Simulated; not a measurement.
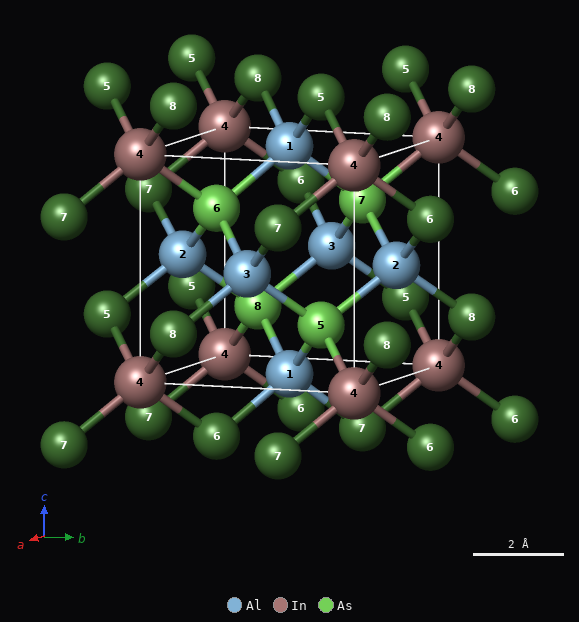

Fig. 1: The starting structure (ball-and-stick view of the cell of the calculation, seen slightly off an axis; neighbours outside the cell are drawn fainter; atoms are numbered from 1 in the order of the input). An atom can appear more than once, as a periodic image.

## Run report: Al₃InAs₄, geometry relaxation (part 1 of 2)

The run: geometry relaxation of Al₃InAs₄ (8 atoms in the cell). Method and program: DFT r2SCAN, scalar-relativistic, plane waves, PAW, no spin polarisation.

The structure was made by swapping elements on the sites of another compound; it need not be a known phase. It belongs to a series of runs on one base structure; here: Ga -> In, N -> As on all its sites, cell and atoms relaxed. Figures and captions count atoms from 1; the log counts them from 0 in places.

What the program printed
```
Engine: dft, aarch64-unknown-linux-gnu
Pseudopotentials: kind: paw
Pseudopotential: Al, paw, valence charge 3, recommended cutoff 500 eV (meta_gga), Al.paw
Pseudopotential: In, paw, valence charge 13, recommended cutoff 500 eV (meta_gga), In.paw
Pseudopotential: As, paw, valence charge 15, recommended cutoff 500 eV (meta_gga), As.paw
Functional definition: r2SCAN
  parameter k0 = 0.174
  parameter k1 = 0.065
  parameter a1 = 4.9479
  exchange = r2scan_x(k0 = k0, k1 = k1, a1 = a1)
  correlation = r2scan_c
Crystal: 8 atoms, lattice volume = 137.071 Å³
Basis set: ecut = 500 eV, 3431 PW (Γ), exchange–correlation on 160×160×160 points (64 copies of the dense FFT grid, shifted against one another)
Bands: 50, of which v1, the nominal top of the filled ones, is band 41 counted from 1 (40 counted from 0)
Symmetry: 24 space group operations
Space group: P-43m (ITA 215), of the structure as read, at distance tolerance 5.2e-5 Å
k-points: 10 of 64 (time reversal used)
Non-local potential: Al, projectors of the file, l = 0: 2, l = 1: 2, l = 2: 1
Non-local potential: In, projectors of the file, l = 0: 2, l = 1: 2, l = 2: 2, l = 3: 2
Non-local potential: As, projectors of the file, l = 0: 2, l = 1: 2, l = 2: 3, l = 3: 1
PAW form: soft (Blöchl's): semilocal exchange-correlation on the pseudo side does not see the compensation charge
PAW frozen core: Al, regenerated for the run's functional (the file was generated under x = pbe(κ = 0.804, μ = 0.2195149727645171), c = pbe(β = 0.06672455060314922))
PAW frozen core: In, regenerated for the run's functional (the file was generated under x = pbe(κ = 0.804, μ = 0.2195149727645171), c = pbe(β = 0.06672455060314922))
PAW frozen core: As, regenerated for the run's functional (the file was generated under x = pbe(κ = 0.804, μ = 0.2195149727645171), c = pbe(β = 0.06672455060314922))
PAW one-centre angular grid: Al, 302 points (default); XC on 160 Gauss nodes
PAW one-centre angular grid: In, 590 points (default); XC on 289 of its mesh's 2783 points in the sphere
PAW one-centre angular grid: As, 590 points (default); XC on 160 Gauss nodes
Initial density: superposition of atomic densities (neutral atoms: chi_scale 0, normalization atom), corrected by the library's trained network
Initial wavefunctions: pseudopotential atomic-orbital guess
Functional: x = r2scan, c = r2scan; τ floored in thin density (d = 2e-4 eV/Å³)
SCF iter   1: F=—  HF=-26688.902953 eV  |F-HF|=—  |Δ(HF+E_count)|=         —  Δρ=5.32e-3  dr2=5.46e-2  dr2_τ=1.18e-1  ethr=1.77e-3  ⟨swp⟩=8.5  Hψ=2194  notcnv=0
preconditioner: auto → Resta (q_TF=auto, 2.504 Å⁻¹)  ε∞=3.5  [insulator: Δε(μ)=1.387 eV  Ē_g=13.021 eV  σ=0.100 eV  W_gap=1.00  n_scr=32 (ndim 8)  ℏωp=20.6 eV  f_vac=0.000  D(μ)=0.00/eV (n_scr^D=0)  ε∞_Penn≈3.5]
SCF iter   2: F=—  HF=-26689.078810 eV  |F-HF|=—  |Δ(HF+E_count)|=   1.76e-1  Δρ=3.20e-3  dr2=1.79e-2  dr2_τ=1.93e-4  ethr=6.66e-5  ⟨swp⟩=2.1  Hψ=1039  notcnv=0  defer=42
SCF iter   3: F=—  HF=-26689.076238 eV  |F-HF|=—  |Δ(HF+E_count)|=   2.57e-3  Δρ=1.34e-3  dr2=3.40e-3  dr2_τ=5.07e-5  ethr=2.18e-5  ⟨swp⟩=2.6  Hψ=752  notcnv=0  defer=42
SCF iter   4: F=—  HF=-26689.075861 eV  |F-HF|=—  |Δ(HF+E_count)|=   3.77e-4  Δρ=2.97e-4  dr2=7.61e-5  dr2_τ=4.11e-6  ethr=4.15e-6  ⟨swp⟩=2.0  Hψ=618  notcnv=0  defer=42
SCF iter   5: F=—  HF=-26689.075881 eV  |F-HF|=—  |Δ(HF+E_count)|=   1.95e-5  Δρ=1.01e-4  dr2=1.30e-5  dr2_τ=3.00e-7  ethr=9.28e-8  ⟨swp⟩=2.0  Hψ=618  notcnv=0  defer=42
SCF iter   6: F=—  HF=-26689.075885 eV  |F-HF|=—  |Δ(HF+E_count)|=   4.16e-6  Δρ=2.06e-5  dr2=7.46e-7  dr2_τ=9.46e-9  ethr=1.58e-8  ⟨swp⟩=2.0  Hψ=668  notcnv=0  defer=42
SCF iter   7: F=-26689.075885 eV  HF=-26689.075885 eV  |F-HF|=3.20e-10  |Δ(HF+E_count)|=   2.05e-7  Δρ=4.66e-6  dr2=2.95e-8  dr2_τ=7.81e-10  ethr=1.22e-10  ⟨swp⟩=11.0  Hψ=2504  notcnv=0
SCF 1 converged in 7 iterations: F = -26689.075885 eV  dr2 = 2.95e-8
  greatest PAW one-centre occupation: 0.999 electrons in one spin orbital (limit 2), on the As atom at site 4 (counted from 0), in its partial waves of l = 2
relax step   1: F+E_penalty+E_count = -26689.07588497 eV  Δ(F+E_penalty+E_count) = +0.000e0 eV  max|allowed force component| = 1.096e0 eV/Å  Δτ_max = 0.0000 Å  P = +50.815 GPa  Ω = 137.071 Å³  (7 SCF iters, dr2 threshold 1.00e-7 eV, accepted)
Crystal: 8 atoms, lattice volume = 158.108 Å³
Basis set: ecut = 500 eV, 3959 PW (Γ), exchange–correlation on 160×160×160 points (64 copies of the dense FFT grid, shifted against one another)
Initial density: handed on by an earlier stage of this run
Initial wavefunctions: those handed on with the density
iter 1 solved again at ethr=1.65e-4 eV; its pass at ethr=3.10e-3 eV (dr2=1.36e-1 eV) is discarded
SCF iter   1: F=—  HF=-26693.231986 eV  |F-HF|=—  |Δ(HF+E_count)|=         —  Δρ=8.28e-3  dr2=1.36e-1  dr2_τ=2.50e-1  ethr=1.65e-4  ⟨swp⟩=1.1  Hψ=2596  notcnv=0
preconditioner: auto → Resta (q_TF=auto, 2.446 Å⁻¹)  ε∞=3.5  [insulator: Δε(μ)=1.675 eV  Ē_g=12.171 eV  σ=0.100 eV  W_gap=1.00  n_scr=32 (ndim 8)  ℏωp=19.1 eV  f_vac=0.027  D(μ)=0.00/eV (n_scr^D=0)  ε∞_Penn≈3.5]
SCF iter   2: F=—  HF=-26693.831416 eV  |F-HF|=—  |Δ(HF+E_count)|=   5.99e-1  Δρ=5.61e-3  dr2=7.12e-2  dr2_τ=4.65e-4  ethr=1.65e-4  ⟨swp⟩=2.7  Hψ=813  notcnv=0
SCF iter   3: F=—  HF=-26693.822658 eV  |F-HF|=—  |Δ(HF+E_count)|=   8.76e-3  Δρ=1.67e-3  dr2=6.30e-3  dr2_τ=3.04e-4  ethr=8.68e-5  ⟨swp⟩=2.0  Hψ=751  notcnv=0
SCF iter   4: F=—  HF=-26693.821726 eV  |F-HF|=—  |Δ(HF+E_count)|=   9.31e-4  Δρ=9.61e-4  dr2=1.96e-3  dr2_τ=1.86e-5  ethr=7.69e-6  ⟨swp⟩=2.0  Hψ=916  notcnv=0
SCF iter   5: F=—  HF=-26693.821578 eV  |F-HF|=—  |Δ(HF+E_count)|=   1.48e-4  Δρ=3.03e-4  dr2=1.41e-4  dr2_τ=2.93e-6  ethr=2.39e-6  ⟨swp⟩=2.0  Hψ=902  notcnv=0
SCF iter   6: F=—  HF=-26693.821540 eV  |F-HF|=—  |Δ(HF+E_count)|=   3.76e-5  Δρ=7.20e-5  dr2=8.37e-6  dr2_τ=1.67e-7  ethr=1.73e-7  ⟨swp⟩=2.0  Hψ=903  notcnv=0
SCF iter   7: F=-26693.821544 eV  HF=-26693.821544 eV  |F-HF|=1.79e-7  |Δ(HF+E_count)|=   3.61e-6  Δρ=1.36e-5  dr2=3.17e-7  dr2_τ=5.18e-9  ethr=9.76e-10  ⟨swp⟩=6.6  Hψ=2516  notcnv=0
SCF 2 converged in 7 iterations: F = -26693.821544 eV  dr2 = 3.17e-7
  greatest PAW one-centre occupation: 0.999 electrons in one spin orbital (limit 2), on the As atom at site 5 (counted from 0), in its partial waves of l = 2
relax step   2: F+E_penalty+E_count = -26693.82154388 eV  Δ(F+E_penalty+E_count) = -4.746e0 eV  max|allowed force component| = 6.352e-2 eV/Å  Δτ_max = 0.0516 Å  P = +21.705 GPa  Ω = 158.108 Å³  energy of the carried Pulay correction = -2.239e-3 eV  (7 SCF iters, dr2 threshold 8.00e-7 eV, accepted)
Crystal: 8 atoms, lattice volume = 179.057 Å³
Basis set: ecut = 500 eV, 4553 PW (Γ), exchange–correlation on 160×160×160 points (64 copies of the dense FFT grid, shifted against one another)
iter 1 solved again at ethr=9.96e-5 eV; its pass at ethr=3.10e-3 eV (dr2=8.17e-2 eV) is discarded
SCF iter   1: F=—  HF=-26695.160343 eV  |F-HF|=—  |Δ(HF+E_count)|=         —  Δρ=5.38e-3  dr2=8.16e-2  dr2_τ=1.39e-1  ethr=9.96e-5  ⟨swp⟩=1.1  Hψ=2820  notcnv=0
preconditioner: auto → Resta (q_TF=auto, 2.395 Å⁻¹)  ε∞=3.4  [insulator: Δε(μ)=1.808 eV  Ē_g=11.598 eV  σ=0.100 eV  W_gap=1.00  n_scr=32 (ndim 8)  ℏωp=18.0 eV  f_vac=0.034  D(μ)=0.00/eV (n_scr^D=0)  ε∞_Penn≈3.4]
SCF iter   2: F=—  HF=-26695.556519 eV  |F-HF|=—  |Δ(HF+E_count)|=   3.96e-1  Δρ=4.16e-3  dr2=5.01e-2  dr2_τ=2.26e-4  ethr=9.95e-5  ⟨swp⟩=2.2  Hψ=802  notcnv=0
SCF iter   3: F=—  HF=-26695.552238 eV  |F-HF|=—  |Δ(HF+E_count)|=   4.28e-3  Δρ=1.43e-3  dr2=4.86e-3  dr2_τ=2.19e-4  ethr=6.12e-5  ⟨swp⟩=2.0  Hψ=986  notcnv=0
SCF iter   4: F=—  HF=-26695.550246 eV  |F-HF|=—  |Δ(HF+E_count)|=   1.99e-3  Δρ=8.88e-4  dr2=1.93e-3  dr2_τ=1.91e-5  ethr=5.92e-6  ⟨swp⟩=2.1  Hψ=929  notcnv=0
SCF iter   5: F=—  HF=-26695.550003 eV  |F-HF|=—  |Δ(HF+E_count)|=   2.43e-4  Δρ=2.90e-4  dr2=1.61e-4  dr2_τ=2.15e-6  ethr=2.36e-6  ⟨swp⟩=2.0  Hψ=608  notcnv=0
SCF iter   6: F=—  HF=-26695.549987 eV  |F-HF|=—  |Δ(HF+E_count)|=   1.68e-5  Δρ=7.11e-5  dr2=1.13e-5  dr2_τ=1.20e-7  ethr=1.96e-7  ⟨swp⟩=2.0  Hψ=898  notcnv=0
SCF iter   7: F=-26695.549988 eV  HF=-26695.549988 eV  |F-HF|=6.98e-8  |Δ(HF+E_count)|=   1.63e-6  Δρ=1.35e-5  dr2=2.43e-7  dr2_τ=3.52e-9  ethr=9.76e-10  ⟨swp⟩=7.3  Hψ=2815  notcnv=0
the search or the solves at the SCF's close seem to have found levels that the self-consistency loop had missed (the run counts 1). By its estimate they hold under 1e-12 electrons; where the run keeps them, the occupations were computed again with them
SCF 3 converged in 7 iterations: F = -26695.549988 eV  dr2 = 2.43e-7
  greatest PAW one-centre occupation: 0.999 electrons in one spin orbital (limit 2), on the As atom at site 6 (counted from 0), in its partial waves of l = 2
relax step   3: F+E_penalty+E_count = -26695.54998833 eV  Δ(F+E_penalty+E_count) = -1.728e0 eV  max|allowed force component| = 5.404e-2 eV/Å  Δτ_max = 0.0085 Å  P = +6.303 GPa  Ω = 179.057 Å³  energy of the carried Pulay correction = -4.175e-3 eV  (7 SCF iters, dr2 threshold 8.00e-7 eV, accepted)
Crystal: 8 atoms, lattice volume = 189.262 Å³
Basis set: ecut = 500 eV, 4801 PW (Γ), exchange–correlation on 160×160×160 points (64 copies of the dense FFT grid, shifted against one another)
iter 1 solved again at ethr=1.64e-5 eV; its pass at ethr=3.10e-3 eV (dr2=1.34e-2 eV) is discarded
SCF iter   1: F=—  HF=-26695.708208 eV  |F-HF|=—  |Δ(HF+E_count)|=         —  Δρ=2.09e-3  dr2=1.29e-2  dr2_τ=2.52e-2  ethr=1.64e-5  ⟨swp⟩=2.1  Hψ=2824  notcnv=0
preconditioner: auto → Resta (q_TF=auto, 2.373 Å⁻¹)  ε∞=3.4  [insulator: Δε(μ)=1.898 eV  Ē_g=11.359 eV  σ=0.100 eV  W_gap=1.00  n_scr=32 (ndim 8)  ℏωp=17.5 eV  f_vac=0.028  D(μ)=0.00/eV (n_scr^D=0)  ε∞_Penn≈3.4]
SCF iter   2: F=—  HF=-26695.789847 eV  |F-HF|=—  |Δ(HF+E_count)|=   8.16e-2  Δρ=1.67e-3  dr2=8.84e-3  dr2_τ=3.49e-5  ethr=1.57e-5  ⟨swp⟩=2.0  Hψ=796  notcnv=0
SCF iter   3: F=—  HF=-26695.788989 eV  |F-HF|=—  |Δ(HF+E_count)|=   8.58e-4  Δρ=4.61e-4  dr2=6.94e-4  dr2_τ=2.81e-5  ethr=1.08e-5  ⟨swp⟩=3.0  Hψ=895  notcnv=0
SCF iter   4: F=—  HF=-26695.788999 eV  |F-HF|=—  |Δ(HF+E_count)|=   9.72e-6  Δρ=3.37e-4  dr2=3.14e-4  dr2_τ=2.53e-6  ethr=8.46e-7  ⟨swp⟩=2.0  Hψ=910  notcnv=0
SCF iter   5: F=—  HF=-26695.788971 eV  |F-HF|=—  |Δ(HF+E_count)|=   2.81e-5  Δρ=1.16e-4  dr2=3.17e-5  dr2_τ=2.66e-7  ethr=3.84e-7  ⟨swp⟩=2.8  Hψ=858  notcnv=0
SCF iter   6: F=—  HF=-26695.788961 eV  |F-HF|=—  |Δ(HF+E_count)|=   1.00e-5  Δρ=5.36e-5  dr2=8.89e-6  dr2_τ=4.61e-8  ethr=3.87e-8  ⟨swp⟩=2.0  Hψ=910  notcnv=0
SCF iter   7: F=-26695.788961 eV  HF=-26695.788961 eV  |F-HF|=4.18e-8  |Δ(HF+E_count)|=   2.96e-7  Δρ=1.57e-5  dr2=5.05e-7  dr2_τ=3.11e-9  ethr=9.76e-10  ⟨swp⟩=6.3  Hψ=2620  notcnv=0
SCF 4 converged in 7 iterations: F = -26695.788961 eV  dr2 = 5.05e-7
relax step   4: F+E_penalty+E_count = -26695.78896054 eV  Δ(F+E_penalty+E_count) = -2.390e-1 eV  max|allowed force component| = 1.983e-2 eV/Å  Δτ_max = 0.0001 Å  P = +1.453 GPa  Ω = 189.262 Å³  energy of the carried Pulay correction = -5.030e-3 eV  (7 SCF iters, dr2 threshold 8.00e-7 eV, accepted)
Crystal: 8 atoms, lattice volume = 193.172 Å³
Basis set: ecut = 500 eV, 4945 PW (Γ), exchange–correlation on 160×160×160 points (64 copies of the dense FFT grid, shifted against one another)
iter 1 solved again at ethr=2.00e-6 eV; its pass at ethr=3.10e-3 eV (dr2=1.64e-3 eV) is discarded
SCF iter   1: F=—  HF=-26695.794092 eV  |F-HF|=—  |Δ(HF+E_count)|=         —  Δρ=7.46e-4  dr2=1.63e-3  dr2_τ=3.37e-3  ethr=2.00e-6  ⟨swp⟩=2.2  Hψ=2691  notcnv=0
preconditioner: auto → Resta (q_TF=auto, 2.365 Å⁻¹)  ε∞=3.4  [insulator: Δε(μ)=1.896 eV  Ē_g=11.274 eV  σ=0.100 eV  W_gap=1.00  n_scr=32 (ndim 8)  ℏωp=17.3 eV  f_vac=0.024  D(μ)=0.00/eV (n_scr^D=0)  ε∞_Penn≈3.4]
SCF iter   2: F=—  HF=-26695.805219 eV  |F-HF|=—  |Δ(HF+E_count)|=   1.11e-2  Δρ=5.85e-4  dr2=1.10e-3  dr2_τ=4.27e-6  ethr=1.99e-6  ⟨swp⟩=2.0  Hψ=710  notcnv=0
SCF iter   3: F=—  HF=-26695.805124 eV  |F-HF|=—  |Δ(HF+E_count)|=   9.45e-5  Δρ=1.82e-4  dr2=1.05e-4  dr2_τ=2.82e-6  ethr=1.34e-6  ⟨swp⟩=2.6  Hψ=877  notcnv=0
SCF iter   4: F=—  HF=-26695.805137 eV  |F-HF|=—  |Δ(HF+E_count)|=   1.28e-5  Δρ=1.14e-4  dr2=3.83e-5  dr2_τ=3.03e-7  ethr=1.28e-7  ⟨swp⟩=2.0  Hψ=910  notcnv=0
SCF iter   5: F=—  HF=-26695.805134 eV  |F-HF|=—  |Δ(HF+E_count)|=   3.70e-6  Δρ=4.96e-5  dr2=5.88e-6  dr2_τ=3.68e-8  ethr=4.67e-8  ⟨swp⟩=2.0  Hψ=908  notcnv=0
SCF iter   6: F=—  HF=-26695.805133 eV  |F-HF|=—  |Δ(HF+E_count)|=   1.04e-6  Δρ=2.01e-5  dr2=1.36e-6  dr2_τ=6.80e-9  ethr=7.17e-9  ⟨swp⟩=2.1  Hψ=905  notcnv=0
SCF iter   7: F=-26695.805132 eV  HF=-26695.805132 eV  |F-HF|=2.21e-8  |Δ(HF+E_count)|=   8.69e-8  Δρ=6.67e-6  dr2=1.05e-7  dr2_τ=4.91e-10  ethr=9.76e-10  ⟨swp⟩=7.6  Hψ=2251  notcnv=0
SCF 5 converged in 7 iterations: F = -26695.805132 eV  dr2 = 1.05e-7
relax step   5: F+E_penalty+E_count = -26695.80513240 eV  Δ(F+E_penalty+E_count) = -1.617e-2 eV  max|allowed force component| = 8.543e-3 eV/Å  Δτ_max = 0.0022 Å  P = -0.081 GPa  Ω = 193.172 Å³  energy of the carried Pulay correction = -5.344e-3 eV  (7 SCF iters, dr2 threshold 8.00e-7 eV, accepted)
Basis set: ecut = 500 eV, 4945 PW (Γ), exchange–correlation on 180×180×180 points (64 copies of the dense FFT grid, shifted against one another)
Initial wavefunctions: pseudopotential atomic-orbital guess (no wavefunctions were taken with the density)
iter 1 solved again at ethr=1.83e-7 eV; its pass at ethr=3.10e-3 eV (dr2=1.50e-4 eV) is discarded
SCF iter   1: F=—  HF=-26695.815271 eV  |F-HF|=—  |Δ(HF+E_count)|=         —  Δρ=2.69e-4  dr2=2.57e-5  dr2_τ=6.38e-5  ethr=1.83e-7  ⟨swp⟩=3.0  Hψ=3171  notcnv=0
preconditioner: auto → Resta (q_TF=auto, 2.365 Å⁻¹)  ε∞=3.4  [insulator: Δε(μ)=1.879 eV  Ē_g=11.279 eV  σ=0.100 eV  W_gap=1.00  n_scr=32 (ndim 8)  ℏωp=17.3 eV  f_vac=0.019  D(μ)=0.00/eV (n_scr^D=0)  ε∞_Penn≈3.4]
SCF iter   2: F=—  HF=-26695.815403 eV  |F-HF|=—  |Δ(HF+E_count)|=   1.33e-4  Δρ=1.43e-4  dr2=9.43e-6  dr2_τ=2.86e-6  ethr=3.13e-8  ⟨swp⟩=2.0  Hψ=910  notcnv=0
SCF iter   3: F=—  HF=-26695.815437 eV  |F-HF|=—  |Δ(HF+E_count)|=   3.34e-5  Δρ=4.60e-5  dr2=1.14e-6  dr2_τ=2.73e-7  ethr=1.15e-8  ⟨swp⟩=2.0  Hψ=710  notcnv=0
SCF iter   4: F=—  HF=-26695.815426 eV  |F-HF|=—  |Δ(HF+E_count)|=   1.14e-5  Δρ=5.05e-6  dr2=3.41e-8  dr2_τ=2.54e-9  ethr=1.38e-9  ⟨swp⟩=2.0  Hψ=910  notcnv=0
SCF iter   5: F=-26695.815426 eV  HF=-26695.815426 eV  |F-HF|=3.54e-9  |Δ(HF+E_count)|=   6.73e-9  Δρ=1.28e-6  dr2=2.53e-9  dr2_τ=1.65e-10  ethr=9.76e-12  ⟨swp⟩=6.0  Hψ=1911  notcnv=0
SCF 6 converged in 5 iterations: F = -26695.815426 eV  dr2 = 2.53e-9
relax step   6: F+E_penalty+E_count = -26695.81542552 eV  Δ(F+E_penalty+E_count) = -1.029e-2 eV  max|allowed force component| = 8.465e-3 eV/Å  Δτ_max = 0.0000 Å  P = -0.038 GPa  Ω = 193.172 Å³  stress off target by 3.79e-2 GPa  SCF on the basis re-selected at this cell (its energy is not comparable with the rows above)  (5 SCF iters)
```

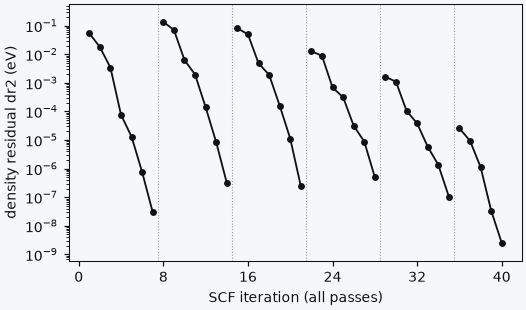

Fig. 2: Convergence of the self-consistent field: density residual dr2 against the SCF iteration. The dotted lines part the SCF passes of the relaxation: geometry steps, rejected trials and re-solves on a re-selected basis. The 6 passes take 5 to 7 iterations each, 40 in all.

The r2SCAN cell relaxation behind this (8 atoms in its input) took 58 s (wall time) on 2 threads of Arm Neoverse V1, with a peak memory of 0.79 GiB. Command: `dft run input.yaml --threads 2 --pin off --max-ram 5120MiB --backend cpu --events-out ev --progress --plain --runs-dir out`. The host was shared with other jobs. The program was a development build.
